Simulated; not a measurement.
# RbBr: vibrational heat capacity

RbBr in the cubic space group Fm3̄m; a = 6.668 Å. The phonons behind the curve were computed with LDA by linear response on a 4 × 4 × 4 mesh of wavevectors, at the computed lattice constants.

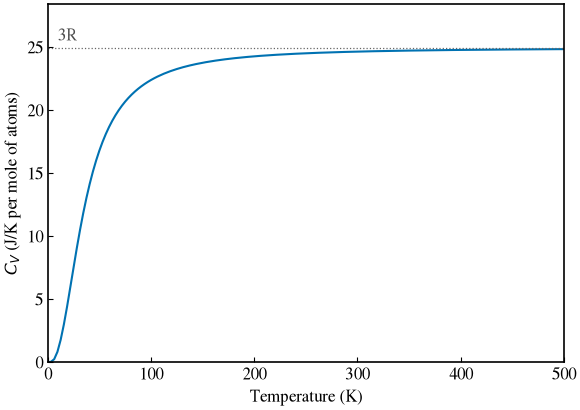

At 300 K the heat capacity is 24.6 J/K per mole of atoms, 99 % of the classical 3R = 24.9. It passes half of the classical value at 36 K. The highest phonon frequency is 132 cm⁻¹, which corresponds to 190 K: far below that temperature the stiffest modes are hardly excited. All of this is harmonic, at constant volume.

Cost of the run (DFPT phonons, LDA, RbBr, 2 atoms, k-mesh 8×8×8, cutoff 420 eV, q-mesh 4×4×4): 71 s of wall time on 4 threads of Arm Neoverse V2, shared host.
